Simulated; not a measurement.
# CdI₂: from ε₂ to the dielectric constant ε∞

CdI₂ in the trigonal space group P3̄m1; a = 4.244 Å and c = 6.859 Å. The run used PBE, for independent particles, on a mesh of 9 × 9 × 5 k-points, with Gaussian lines of 0.25 eV full width. The field points across the optic axis.

By the Kramers–Kronig relation, ε₂ at all energies fixes ε₁ at zero, which with the ions held still is ε∞.

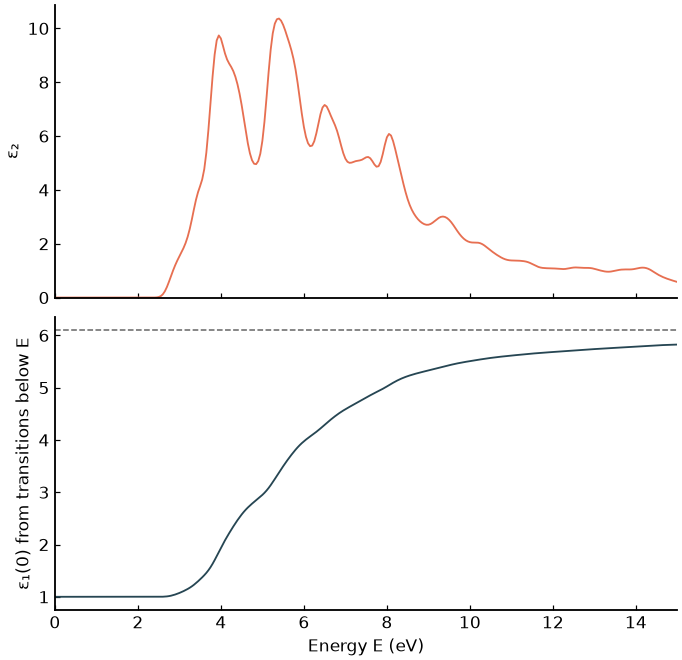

The lower curve adds up the transitions by ε₁(0) = 1 + (2/π) ∫ ε₂(E)/E dE, from zero to the energy on the axis. The dashed line marks where the run's own curve of ε₁ starts, 6.09. Half of what exceeds 1 is reached at 5.5 eV; transitions above 8 eV add 1.07. The integral ends at 5.82, so a small part comes from transitions beyond the plot. Weighted with E instead of 1/E, the same integral counts electrons: up to 15 eV it comes to 15.3 electrons for each CdI₂.

Local fields, left out here, as a rule lower ε∞. The attraction between electron and hole is left out; it would move strength to lower energies. PBE as a rule gives too small a gap, and with it too large a dielectric constant. Spin–orbit coupling, sizeable for I, isn't included.

Unless a measurement is named, the values are calculated.

Cost of the run (SCF and optical response, PBE, CdI2, 3 atoms, k-mesh 6×6×4, cutoff 420 eV, dense mesh 9×9×5): 38 s of wall time on 4 threads of Intel Xeon 6975P-C (Granite Rapids), shared host.
